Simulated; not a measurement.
## YbSb (Fm-3m): from the cell to its phonons

Wanted: phonon frequencies of YbSb (Fm-3m) and what follows from them.

Program: an electronic-structure code. Level of theory: DFT PBEsol, scalar-relativistic, plane waves, PAW. Results are calculated unless marked as measured.

### Step 1. Set-up

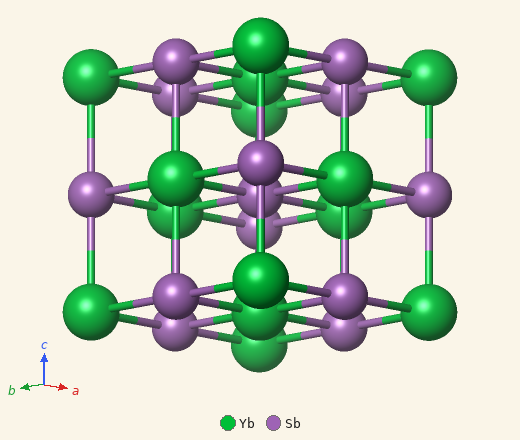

The cell as given, from a free direction (ytterbium green, antimony purple). This picture shows the conventional cell, with its axes. Some periodic images of atoms are drawn too.

### Step 2. Bringing the structure to rest

Harmonic phonons are second derivatives at a point where the forces vanish, and they are wanted at zero stress, so atoms and cell are relaxed first.

File input.yaml:

```yaml
crystal:
  lattice:
    - [0.0, 2.961, 2.961]
    - [2.961, 0.0, 2.961]
    - [2.961, 2.961, 0.0]
  atoms:
    - { symbol: Yb, position: [0.0, 0.0, 0.0] }
    - { symbol: Sb, position: [0.5, 0.5, 0.5] }
kpoints:
  mp_grid: { grid: [12, 12, 12] }
hamiltonian:
  xc: pbesol
scf:
  occupations: { method: gaussian, width: 0.1 }
output:
  forces: true
  stress: true
  eigenvalues: true
  write_density: true
  write_potential: true
  elf: true
  volumetric_format: npy
relax:
  adjacent_minimum: "off"
  f_tol: 0.005
  max_steps: 80
  cell: { stress_tol: 0.05 }
```

The run is started by

```console
dft run input.yaml --threads 4 --pin off --max-ram 14336MiB --backend cpu --events-out ev --progress --plain --runs-dir out
```

Numbers of over 12 decimals in the logs are rounded to 6 here.

The log of the run:

```text
Engine: dft, x86_64-unknown-linux-gnu
Pseudopotentials: kind: paw
Pseudopotential: Yb, paw, valence charge 24, recommended cutoff 420 eV (normal), Yb.paw
Pseudopotential: Sb, paw, valence charge 15, recommended cutoff 420 eV (normal), Sb.paw
Functional definition: PBEsol
  exchange = pbesol_x
  correlation = pbesol_c
Crystal: 2 atoms, lattice volume = 51.921 Å³
Basis set: ecut = 420 eV, 965 PW (Γ), exchange–correlation on 60×60×60 points (8 copies of the dense FFT grid, shifted against one another)
Bands: 24, of which v1, the nominal top of the filled ones, is band 20 counted from 1 (19 counted from 0)
Symmetry: 48 space group operations
Space group: Fm-3m (ITA 225), of the structure as read, at distance tolerance 3.7e-5 Å
k-points: 72 of 1728
Non-local potential: Yb, projectors of the file, l = 0: 3, l = 1: 2, l = 2: 2, l = 3: 3
Non-local potential: Sb, projectors of the file, l = 0: 2, l = 1: 2, l = 2: 2, l = 3: 2
PAW form: soft (Blöchl's): semilocal exchange-correlation on the pseudo side does not see the compensation charge
PAW frozen core: Yb, regenerated for the run's functional, and the local potential with it (the file was generated under x = pbe(κ = 0.804, μ = 0.219515), c = pbe(β = 0.066725))
PAW frozen core: Sb, regenerated for the run's functional, and the local potential with it (the file was generated under x = pbe(κ = 0.804, μ = 0.219515), c = pbe(β = 0.066725))
PAW one-centre angular grid: Yb, 590 points (default); XC on 64 Gauss nodes
PAW one-centre angular grid: Sb, 590 points (default); XC on 64 Gauss nodes
Initial density: superposition of atomic densities (neutral atoms: chi_scale 0, normalization atom), corrected by the library's trained network
Initial wavefunctions: pseudopotential atomic-orbital guess
Functional: x = pbesol(κ = 0.804, μ = 0.123457), c = pbesol(β = 0.046)
SCF iter   1: F=—  HF=-20086.248173 eV  |F-HF|=—  |Δ(HF+E_count)|=         —  Δρ=4.96e-3  dr2=1.24e-2  ethr=1.77e-3  ⟨swp⟩=5.8  Hψ=7364  notcnv=0
preconditioner: auto → Kerker (q_TF=auto, 2.601 Å⁻¹)  [metal: Δε(μ)=0.051 eV  Ē_g=16.096 eV  σ=0.100 eV  W_gap=0.27  n_scr=14 (ndim 8)  ℏωp=31.3 eV  f_vac=0.000  D(μ)=3.06/eV (n_scr^D=26)]
SCF iter   2: F=—  HF=-20086.243806 eV  |F-HF|=—  |Δ(HF+E_count)|=   4.37e-3  Δρ=2.39e-3  dr2=3.60e-3  ethr=3.17e-5  ⟨swp⟩=2.0  Hψ=3820  notcnv=0  defer=3
SCF iter   3: F=—  HF=-20086.243161 eV  |F-HF|=—  |Δ(HF+E_count)|=   6.45e-4  Δρ=7.29e-4  dr2=4.66e-4  ethr=9.24e-6  ⟨swp⟩=2.9  Hψ=2703  notcnv=0  defer=3
SCF iter   4: F=—  HF=-20086.243104 eV  |F-HF|=—  |Δ(HF+E_count)|=   5.71e-5  Δρ=2.41e-4  dr2=4.57e-5  ethr=1.20e-6  ⟨swp⟩=2.0  Hψ=2673  notcnv=0  defer=3
SCF iter   5: F=—  HF=-20086.243093 eV  |F-HF|=—  |Δ(HF+E_count)|=   1.17e-5  Δρ=1.51e-4  dr2=1.13e-5  ethr=1.17e-7  ⟨swp⟩=2.0  Hψ=3087  notcnv=0  defer=3
SCF iter   6: F=—  HF=-20086.243093 eV  |F-HF|=—  |Δ(HF+E_count)|=   6.23e-7  Δρ=4.06e-5  dr2=1.09e-6  ethr=2.89e-8  ⟨swp⟩=2.0  Hψ=3079  notcnv=0  defer=3
SCF iter   7: F=—  HF=-20086.243093 eV  |F-HF|=—  |Δ(HF+E_count)|=   4.10e-7  Δρ=1.69e-5  dr2=1.52e-7  ethr=2.79e-9  ⟨swp⟩=2.1  Hψ=3107  notcnv=0  defer=3
SCF iter   8: F=-20086.243093 eV  HF=-20086.243093 eV  |F-HF|=1.94e-9  |Δ(HF+E_count)|=  2.33e-10  Δρ=4.23e-6  dr2=9.04e-9  ethr=2.56e-10  ⟨swp⟩=11.4  Hψ=14472  notcnv=0
SCF 1 converged in 8 iterations: F = -20086.243093 eV  dr2 = 9.04e-9
  greatest PAW one-centre occupation: 0.997 electrons in one spin orbital (limit 2), on the Yb atom at site 0 (counted from 0), in its partial waves of l = 0
relax step   1: F+E_penalty+E_count = -20086.24309283 eV  Δ(F+E_penalty+E_count) = +0.000e0 eV  max|allowed force component| = 3.250e-28 eV/Å  Δτ_max = 0.0000 Å  P = +5.720 GPa  Ω = 51.921 Å³  (8 SCF iters, dr2 threshold 1.00e-7 eV, accepted)
Crystal: 2 atoms, lattice volume = 59.891 Å³
Basis set: ecut = 420 eV, 1211 PW (Γ), exchange–correlation on 60×60×60 points (8 copies of the dense FFT grid, shifted against one another)
Initial density: handed on by an earlier stage of this run
Initial wavefunctions: those handed on with the density
iter 1 solved again at ethr=1.87e-3 eV; its pass at ethr=3.10e-3 eV (dr2=7.31e-1 eV) is discarded
SCF iter   1: F=—  HF=-20086.386874 eV  |F-HF|=—  |Δ(HF+E_count)|=         —  Δρ=3.81e-2  dr2=7.21e-1  ethr=1.87e-3  ⟨swp⟩=1.7  Hψ=13670  notcnv=0
preconditioner: auto → Kerker (q_TF=auto, 2.540 Å⁻¹)  [metal: Δε(μ)=0.012 eV  Ē_g=16.049 eV  σ=0.100 eV  W_gap=0.07  n_scr=14 (ndim 8)  ℏωp=29.2 eV  f_vac=0.000  D(μ)=2.50/eV (n_scr^D=14)]
SCF iter   2: F=—  HF=-20086.314144 eV  |F-HF|=—  |Δ(HF+E_count)|=   7.27e-2  Δρ=9.11e-3  dr2=3.92e-2  ethr=1.85e-3  ⟨swp⟩=2.4  Hψ=2597  notcnv=0
SCF iter   3: F=—  HF=-20086.308796 eV  |F-HF|=—  |Δ(HF+E_count)|=   5.35e-3  Δρ=1.94e-3  dr2=2.02e-3  ethr=1.00e-4  ⟨swp⟩=2.1  Hψ=3141  notcnv=0  defer=1
SCF iter   4: F=—  HF=-20086.307854 eV  |F-HF|=—  |Δ(HF+E_count)|=   9.43e-4  Δρ=5.16e-4  dr2=1.54e-4  ethr=5.18e-6  ⟨swp⟩=2.8  Hψ=3450  notcnv=0  defer=1
SCF iter   5: F=—  HF=-20086.308104 eV  |F-HF|=—  |Δ(HF+E_count)|=   2.50e-4  Δρ=7.31e-4  dr2=3.19e-4  ethr=3.96e-7  ⟨swp⟩=3.2  Hψ=3947  notcnv=0  defer=1
SCF iter   6: F=—  HF=-20086.308085 eV  |F-HF|=—  |Δ(HF+E_count)|=   1.97e-5  Δρ=1.57e-4  dr2=1.94e-5  ethr=3.96e-7  ⟨swp⟩=1.3  Hψ=1846  notcnv=0  defer=1
SCF iter   7: F=—  HF=-20086.308083 eV  |F-HF|=—  |Δ(HF+E_count)|=   1.40e-6  Δρ=2.65e-5  dr2=5.37e-7  ethr=4.97e-8  ⟨swp⟩=2.3  Hψ=2718  notcnv=0  defer=1
SCF iter   8: F=-20086.308083 eV  HF=-20086.308083 eV  |F-HF|=7.35e-8  |Δ(HF+E_count)|=   3.84e-9  Δρ=9.86e-6  dr2=4.63e-8  ethr=5.13e-10  ⟨swp⟩=15.2  Hψ=19198  notcnv=0
SCF 2 converged in 8 iterations: F = -20086.308083 eV  dr2 = 4.63e-8
  Residual-converged pass: ⟨swp⟩=1.0  Hψ=2018  notcnv=0  max |occ|·‖R‖ = 7.1e-9 eV (tolerance 1.0e-8 eV)  dr2=4.63e-8  dr2_onsite=8.22e-8  max |Δocc| = 2.9e-11
relax step   2: F+E_penalty+E_count = -20086.30808309 eV  Δ(F+E_penalty+E_count) = -6.499e-2 eV  max|allowed force component| = 2.280e-28 eV/Å  Δτ_max = 0.0000 Å  P = -2.113 GPa  Ω = 59.891 Å³  energy of the carried Pulay correction = -1.513e-3 eV  (8 SCF iters, dr2 threshold 2.00e-7 eV, accepted)
Crystal: 2 atoms, lattice volume = 57.510 Å³
Basis set: ecut = 420 eV, 1139 PW (Γ), exchange–correlation on 60×60×60 points (8 copies of the dense FFT grid, shifted against one another)
iter 1 solved again at ethr=1.62e-4 eV; its pass at ethr=3.10e-3 eV (dr2=6.31e-2 eV) is discarded
SCF iter   1: F=—  HF=-20086.332088 eV  |F-HF|=—  |Δ(HF+E_count)|=         —  Δρ=1.14e-2  dr2=6.25e-2  ethr=1.62e-4  ⟨swp⟩=1.8  Hψ=11868  notcnv=0
preconditioner: auto → Kerker (q_TF=auto, 2.557 Å⁻¹)  [metal: Δε(μ)=0.004 eV  Ē_g=15.876 eV  σ=0.100 eV  W_gap=0.02  n_scr=14 (ndim 8)  ℏωp=29.8 eV  f_vac=0.000  D(μ)=3.98/eV (n_scr^D=50)]
SCF iter   2: F=—  HF=-20086.327761 eV  |F-HF|=—  |Δ(HF+E_count)|=   4.33e-3  Δρ=5.25e-3  dr2=1.30e-2  ethr=1.60e-4  ⟨swp⟩=1.2  Hψ=1768  notcnv=0
SCF iter   3: F=—  HF=-20086.327073 eV  |F-HF|=—  |Δ(HF+E_count)|=   6.88e-4  Δρ=5.88e-4  dr2=2.51e-4  ethr=3.34e-5  ⟨swp⟩=1.9  Hψ=2073  notcnv=0
SCF iter   4: F=—  HF=-20086.327120 eV  |F-HF|=—  |Δ(HF+E_count)|=   4.64e-5  Δρ=2.00e-4  dr2=1.76e-5  ethr=6.43e-7  ⟨swp⟩=3.0  Hψ=3707  notcnv=0
SCF iter   5: F=—  HF=-20086.327124 eV  |F-HF|=—  |Δ(HF+E_count)|=   4.22e-6  Δρ=1.26e-4  dr2=6.17e-6  ethr=4.51e-8  ⟨swp⟩=2.6  Hψ=3247  notcnv=0
SCF iter   6: F=—  HF=-20086.327124 eV  |F-HF|=—  |Δ(HF+E_count)|=   6.12e-8  Δρ=3.20e-5  dr2=7.73e-7  ethr=1.58e-8  ⟨swp⟩=2.8  Hψ=3384  notcnv=0
SCF iter   7: F=—  HF=-20086.327123 eV  |F-HF|=—  |Δ(HF+E_count)|=   3.13e-7  Δρ=2.63e-5  dr2=2.98e-7  ethr=5.13e-10  ⟨swp⟩=15.0  Hψ=20630  notcnv=0
SCF iter   8: F=-20086.327123 eV  HF=-20086.327123 eV  |F-HF|=3.01e-8  |Δ(HF+E_count)|=   5.21e-8  Δρ=8.47e-6  dr2=3.01e-8  ethr=5.13e-10  ⟨swp⟩=11.0  Hψ=14338  notcnv=0
SCF 3 converged in 8 iterations: F = -20086.327123 eV  dr2 = 3.01e-8
relax step   3: F+E_penalty+E_count = -20086.32712340 eV  Δ(F+E_penalty+E_count) = -1.904e-2 eV  max|allowed force component| = 1.459e-29 eV/Å  Δτ_max = 0.0000 Å  P = -0.330 GPa  Ω = 57.510 Å³  energy of the carried Pulay correction = -1.084e-3 eV  (8 SCF iters, dr2 threshold 2.00e-7 eV, accepted)
[...]
relax step   4: F+E_penalty+E_count = -20086.32760091 eV  Δ(F+E_penalty+E_count) = -4.775e-4 eV  max|allowed force component| = 1.328e-28 eV/Å  Δτ_max = 0.0000 Å  P = +0.026 GPa  Ω = 57.091 Å³  energy of the carried Pulay correction = -1.007e-3 eV  (6 SCF iters, dr2 threshold 2.00e-7 eV, accepted)
Initial wavefunctions: pseudopotential atomic-orbital guess (no wavefunctions were taken with the density)
iter 1 solved again at ethr=5.86e-8 eV; its pass at ethr=3.10e-3 eV (dr2=2.29e-5 eV) is discarded
SCF iter   1: F=—  HF=-20086.328526 eV  |F-HF|=—  |Δ(HF+E_count)|=         —  Δρ=8.64e-5  dr2=6.15e-7  ethr=5.86e-8  ⟨swp⟩=4.0  Hψ=13919  notcnv=0
preconditioner: auto → Kerker (q_TF=auto, 2.560 Å⁻¹)  [metal: Δε(μ)=0.024 eV  Ē_g=15.941 eV  σ=0.100 eV  W_gap=0.13  n_scr=14 (ndim 8)  ℏωp=29.9 eV  f_vac=0.000  D(μ)=3.38/eV (n_scr^D=26)]
SCF iter   2: F=—  HF=-20086.328526 eV  |F-HF|=—  |Δ(HF+E_count)|=   1.99e-8  Δρ=5.50e-5  dr2=7.90e-7  ethr=1.58e-9  ⟨swp⟩=2.2  Hψ=3136  notcnv=0
SCF iter   3: F=—  HF=-20086.328525 eV  |F-HF|=—  |Δ(HF+E_count)|=   4.02e-7  Δρ=1.72e-5  dr2=2.33e-7  ethr=1.58e-9  ⟨swp⟩=2.0  Hψ=2694  notcnv=0
SCF iter   4: F=—  HF=-20086.328525 eV  |F-HF|=—  |Δ(HF+E_count)|=   5.96e-8  Δρ=2.63e-6  dr2=3.99e-9  ethr=5.98e-10  ⟨swp⟩=1.1  Hψ=1738  notcnv=0
SCF iter   5: F=—  HF=-20086.328525 eV  |F-HF|=—  |Δ(HF+E_count)|=   1.88e-9  Δρ=1.25e-6  dr2=7.09e-10  ethr=1.02e-11  ⟨swp⟩=2.3  Hψ=3126  notcnv=0
SCF iter   6: F=—  HF=-20086.328525 eV  |F-HF|=—  |Δ(HF+E_count)|=  1.96e-10  Δρ=5.81e-7  dr2=2.82e-10  ethr=1.82e-12  ⟨swp⟩=2.0  Hψ=2664  notcnv=0
SCF iter   7: F=—  HF=-20086.328525 eV  |F-HF|=—  |Δ(HF+E_count)|=  4.73e-11  Δρ=2.70e-7  dr2=4.68e-11  ethr=1.00e-12  ⟨swp⟩=2.2  Hψ=2532  notcnv=0
SCF iter   8: F=-20086.328525 eV  HF=-20086.328525 eV  |F-HF|=1.46e-11  |Δ(HF+E_count)|=    0.00e0  Δρ=1.43e-7  dr2=9.13e-12  ethr=1.00e-12  ⟨swp⟩=6.7  Hψ=9064  notcnv=0
SCF 5 converged in 8 iterations: F = -20086.328525 eV  dr2 = 9.13e-12
relax step   5: F+E_penalty+E_count = -20086.32852548 eV  Δ(F+E_penalty+E_count) = -9.246e-4 eV  max|allowed force component| = 2.051e-28 eV/Å  Δτ_max = 0.0000 Å  P = +0.022 GPa  Ω = 57.091 Å³  stress off target by 2.16e-2 GPa  SCF on the basis re-selected at this cell (its energy is not comparable with the rows above)  (8 SCF iters)
basis re-selected at this cell: Δ(F+E_penalty+E_count) = -9.246e-4 eV, ΔP = -0.004 GPa vs the last step (what re-selecting the basis moved, of the pressure what is left beyond the Pulay correction that the steps carried, after the strain that the cell walked since its last selection, with what the two solves' SCF thresholds leave and, on support functions, any second-order correction that the steps lacked; it is no m [...]
SCF converged after 8 iterations
Free energy (F): -20086.328525 eV
Harris-Foulkes:  -20086.328525 eV  (|F-HF|=1.46e-11)
Internal energy: -20086.311637 eV  (E = F + TS)
E sigma→0 (E₀):  -20086.320081 eV
Entropy (-TS):   -0.016889 eV (-8.444 meV/atom)
Fermi energy:    11.044546 eV
--- Per-component energies (eV) ---
  E_band       = -117.364160
  E_kinetic    = 569.834780
  E_local      = -7641.292361  (includes V_loc(G=0)·N_el)
  E_nonlocal   = 906.004549
  E_hartree    = 3360.605261
  E_xc         = -303.048399
  E_vxc        = -304.054813  (∫ρ·V_xc dr)
  E_paw        = -11729.823609  (= ΣΔE_a)
  E_vpaw       = -369.067109  (= ΣTr[D̂ρ^β])
  E_aug_tail   = 0.000001  (compensation charges beyond the density's cutoff)
  E_ewald      = -5250.052910
  E_core_change = 1.461051  (= ΣΔE_core)
  E_smearing   = -0.016889  (= −TS)
  E_closure    = 0.000000  (closes the sum)
  Σ components = -20086.328525   (vs F -20086.328525, Δ=0.00e0)
--- Forces (eV/Å), atoms counted from 1 ---
  atom   1  Yb    -0.00000000     0.00000000    -0.00000000
  atom   2  Sb     0.00000000    -0.00000000    -0.00000000
  max |Σ_I F_I| component: 3.98e-28 eV/Å
--- Stress (GPa, compression-positive) ---
        0.021639      -0.000000      -0.000000
       -0.000000       0.021639      -0.000000
       -0.000000      -0.000000       0.021639
  P = ⅓ Tr σ = 0.0216 GPa (0.216 kbar)
--- Band table (eV; the first three rows and the last of 72) ---
  k-point 0: bands = [... 16 lower, 10.7459, 12.7379, 12.7379, 12.7379, 13.6401, 13.6401, 13.6401, 14.5346]
  k-point 1: bands = [... 16 lower, 10.7460, 11.9846, 12.3410, 12.3410, 13.8116, 13.8116, 13.8894, 14.9790]
  k-point 2: bands = [... 16 lower, 10.7464, 11.0918, 11.7210, 11.7210, 14.0068, 14.1214, 14.1214, 15.9318]
  k-point 71: bands = [... 16 lower, 10.7131, 10.7131, 10.7783, 10.8057, 14.8847, 14.9456, 14.9456, 16.9594]
--- Relaxed structure (4 steps of the walk, 4 accepted, 1 SCFs on fresh bases) ---
  F+E_penalty+E_count = -20086.32852548 eV   max|allowed force component| = 2.051e-28 eV/Å   (the final SCF, on the basis selected at the relaxed cell)
  cell:  # Å, volume = 57.0908 Å³
    - [0, 3.056179, 3.056179]
    - [3.056179, 0, 3.056179]
    - [3.056179, 3.056179, 0]
  atoms:
    - { symbol: Yb, position: [0, 0, 0] }
    - { symbol: Sb, position: [0.500000, 0.500000, 0.500000] }
```

The job ended after 6.1 s (4 threads of Intel Xeon Platinum 8488C (Sapphire Rapids), shared host; peak memory 0.52 GiB; 22 s of CPU time).

The steps of the relaxation:

```csv
step,energy less that of the first step (eV),largest force component (eV/Å),pressure (GPa),volume (Å³)
1,0.0000,0.0000,5.72,51.92
2,-0.0650,0.0000,-2.11,59.89
3,-0.0840,0.0000,-0.33,57.51
4,-0.0845,0.0000,0.03,57.09
5*,-0.0854,0.0000,0.02,57.09
```

Relaxation steps marked * repeat the geometry before them on a plane-wave basis chosen anew for their cell, so energy and pressure can jump there.

Forces are held to the 48 operations that the run works with; a distortion that breaks them can't arise in this run.

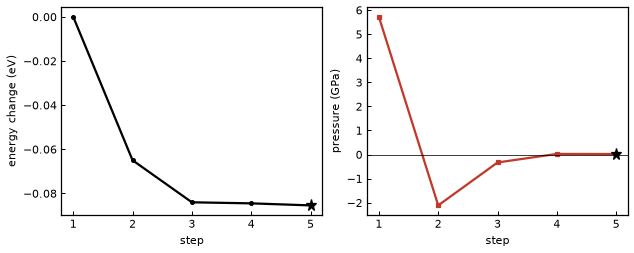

Energy and pressure along the relaxation. Stars mark steps on a basis chosen anew.

```csv
"conventional cell, symmetrised",before,after,change
a (Å),5.922,6.112,+3.2 %
b (Å),5.922,6.112,+3.2 %
c (Å),5.922,6.112,+3.2 %
volume (Å³/atom),25.96,28.55,+10.0 %
```

The relaxed structure:

```cif
data_structure
_symmetry_space_group_name_H-M 'P 1'
_symmetry_Int_Tables_number 1
_cell_length_a 4.3221
_cell_length_b 4.3221
_cell_length_c 4.3221
_cell_angle_alpha 60.000
_cell_angle_beta 60.000
_cell_angle_gamma 60.000
_cell_volume 57.09
loop_
_atom_site_label
_atom_site_type_symbol
_atom_site_fract_x
_atom_site_fract_y
_atom_site_fract_z
_atom_site_occupancy
Yb1 Yb 0.00000 0.00000 0.00000 1
Sb2 Sb 0.50000 0.50000 0.50000 1
```

Numbers from this step:

```
pressure          : 0.02164 GPa
volume per atom   : 28.55 Å³
gap on the k-mesh : 0 eV
```

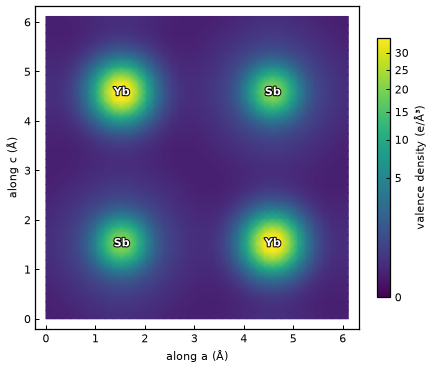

Valence density in the ac plane of the conventional cell at fractional y = 0.000, with atoms of Yb and Sb within 0.2 Å of it. It is the smooth field of the valence electrons, not physical close to the nuclei. The map starts off the cell's origin, so that atoms lie inside it. The colour scale is stretched toward low values.

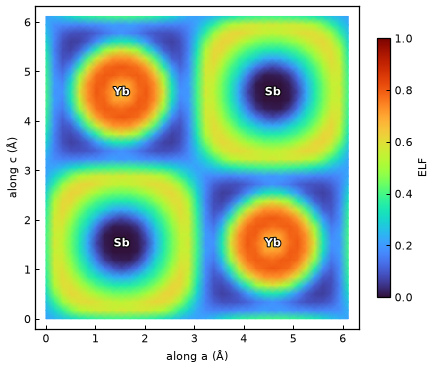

ELF in the ac plane of the conventional cell at fractional y = 0.000, with atoms of Yb and Sb within 0.2 Å of it. It is the smooth field of the valence electrons, not physical close to the nuclei. The map starts off the cell's origin, so that atoms lie inside it.

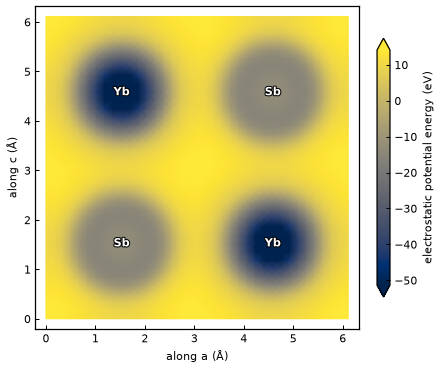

Electrostatic potential energy in the ac plane of the conventional cell at fractional y = 0.000, with atoms of Yb and Sb within 0.2 Å of it. With pseudopotentials it is smooth inside the atoms' cores, unlike the true potential. The map starts off the cell's origin, so that atoms lie inside it.

In this step the volume went from 25.96 to 28.55 Å³/atom.

### Step 3. Relaxation

The relaxation is repeated from its end on the same settings, as a check that it has come to rest.

input.yaml, the sections that differ from step 2:

```yaml
crystal:
  lattice:
    - [0.0, 3.0561788913, 3.0561788913]
    - [3.0561788913, 0.0, 3.0561788913]
    - [3.0561788913, 3.0561788913, 0.0]
  atoms:
    - { symbol: Yb, position: [0.0, 0.0, 0.0] }
    - { symbol: Sb, position: [0.5, 0.5, 0.5] }
output:
  forces: true
  stress: true
  eigenvalues: true
# kpoints, hamiltonian, scf, relax: as in step 2
```

The log of the run:

```text
[...]
Crystal: 2 atoms, lattice volume = 57.091 Å³
Basis set: ecut = 420 eV, 1139 PW (Γ), exchange–correlation on 60×60×60 points (8 copies of the dense FFT grid, shifted against one another)
Bands: 24, of which v1, the nominal top of the filled ones, is band 20 counted from 1 (19 counted from 0)
Symmetry: 48 space group operations
[...]
k-points: 72 of 1728
[...]
k-point 71: bands = [... 16 lower, 10.7131, 10.7131, 10.7783, 10.8057, 14.8847, 14.9456, 14.9456, 16.9594]
--- Relaxed structure (1 steps of the walk, 1 accepted, 1 SCFs on fresh bases) ---
[...]
cell:  # Å, volume = 57.0908 Å³
    - [0.0, 3.0561788913, 3.0561788913]
    - [3.0561788913, 0.0, 3.0561788913]
    - [3.0561788913, 3.0561788913, 0.0]
  atoms:
    - { symbol: Yb, position: [0.0, 0.0, 0.0] }
    - { symbol: Sb, position: [0.5, 0.5, 0.5] }
[key lines of the parts left out:]
SCF converged after 6 iterations
Free energy (F): -20086.328525 eV
Fermi energy:    11.044545 eV
P = ⅓ Tr σ = 0.0216 GPa (0.216 kbar)
```

Wall time 2.3 s (4 threads); peak memory 0.5 GiB.

Little changed from the start: no atom moved by 0.005 Å and no cell edge by 0.1 %.

Numbers from this step:

```yaml
pressure: 0.02165 GPa
```

In this step the volume went from 28.55 to 28.55 Å³/atom.

[end of part 1 of 2]

[Logs are printed without paths, hosts, clocks, repeated set-up lines and the standing remarks that a program may print on its own settings, such as how far it seeks lower states.]

[Hosts, paths, dates, database ids (printed as entryN), source tags and the programs' standing remarks are cut or masked in the printed files.]
